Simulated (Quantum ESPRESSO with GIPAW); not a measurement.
# Why O(2) and O(1) differ in the NMR of HfO₂

HfO₂ in the orthorhombic space group Pnma. GIPAW with PBEsol, as programmed for Quantum ESPRESSO, gave the shielding tensors, after atoms and cell had been relaxed. The method adds up four parts: the currents of the core electrons, of the valence electrons as smooth waves, and two corrections for what these waves miss close to the nucleus, one diamagnetic and one paramagnetic.

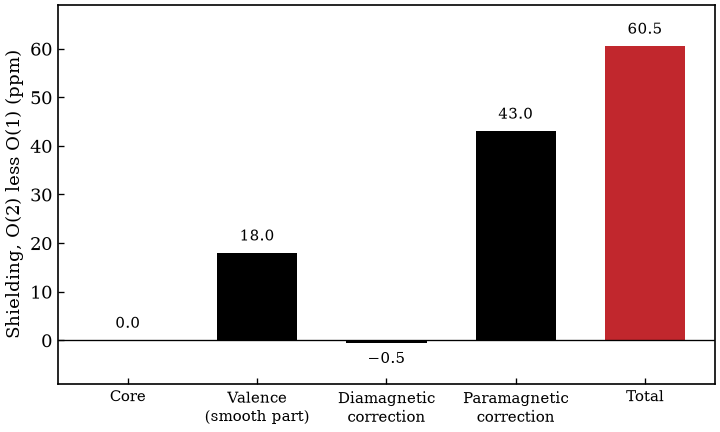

| site | neighbours | core | valence | diamagnetic corr. | paramagnetic corr. | shielding (ppm) |
| --- | --- | --- | --- | --- | --- | --- |
| O(1) | four Hf at 2.09 to 2.13 Å | 270.5 | −17.3 | 18.1 | −310.0 | −38.7 |
| O(2) | five Hf at 2.14 to 2.50 Å | 270.5 | 0.7 | 17.6 | −267.0 | 21.8 |

O(2) is shielded by 60.5 ppm more than O(1). Most of this, 43.0 ppm, comes from the paramagnetic correction. The core, though it shields strongly, is taken from the free atom and drops out of the difference. Paramagnetic currents need empty states that the field can mix in, so they answer to bonding far more than diamagnetic ones do. No spin–orbit coupling is included, which matters for Hf and for light atoms bound to it. This is not the usual form of HfO₂, which has the space group P2₁/c.

Values given without a source come from calculations.

Wall times in the study that this comes from, which may hold more runs than are used here (PBEsol, HfO2, 12 atoms, k-mesh 4×7×4, cutoff 55 Ry), all on 4 MPI ranks of Arm Neoverse V1, shared host:

| program | run | wall time |
| --- | --- | --- |
| Quantum ESPRESSO's pw.x | SCF | 2.2 min |
| Quantum ESPRESSO's gipaw.x | NMR shieldings | 19 min |

Each time is that of one step. Some steps read the files of earlier runs, which need not all be listed here.

[This study's Quantum ESPRESSO runs used a patched development version (8.0dev).]
